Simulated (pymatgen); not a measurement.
# K₂FeCoC₆N₆ seen with X-rays and with neutrons

K₂FeCoC₆N₆, cubic, space group Fm3̄m (No. 225), with a = 10.080 Å. The two patterns below are simulations from the same structure, for Cu Kα radiation (1.5418 Å) and neutrons of 2.52 Å (without magnetic scattering). The axis d doesn’t depend on the wavelength, so lines of the same planes stand at the same place.

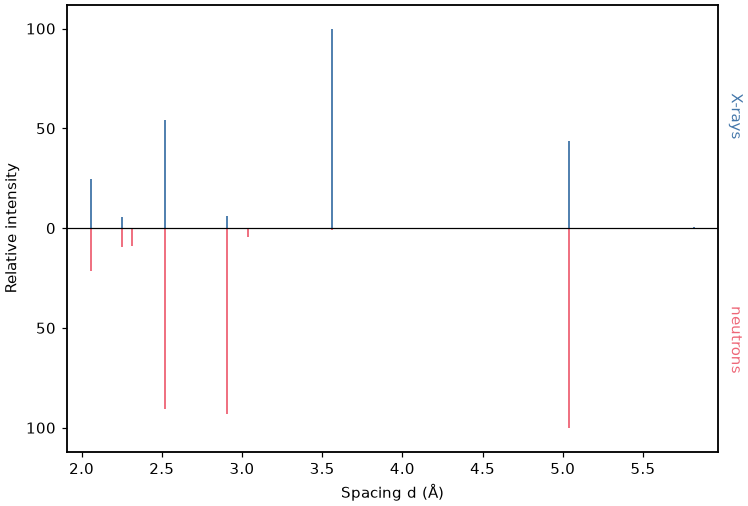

In the range that both cover, (220) (d = 3.564 Å) is the strongest line with X-rays and (200) (d = 5.040 Å) with neutrons. (222) goes from 6 % with X-rays to 93 % with neutrons. (220) goes from 100 % with X-rays to 1 % with neutrons. X-rays scatter from electrons, so Co with 27 of them outweighs C with 6, and the atoms' scattering falls off towards small d. Neutrons scatter from nuclei, without such a fall-off, and with scattering lengths that have nothing to do with the number of electrons: 2.5 fm for Co, 9.4 fm for Fe, 3.7 fm for K, 9.4 fm for N and 6.6 fm for C. The X-ray pattern was computed with the atoms at rest, the neutron pattern with B factors of 1.3 to 1.7 Å². Both patterns are scaled to their strongest line in the range shown; lines under about 0.5 % are missing.

Run times and hardware (pymatgen, K2FeCoC6N6), all on 1 thread of Arm Neoverse V2, shared host:

| run | wall time |
| --- | --- |
| X-ray powder pattern | 1.4 s |
| neutron powder pattern | 1.7 s |
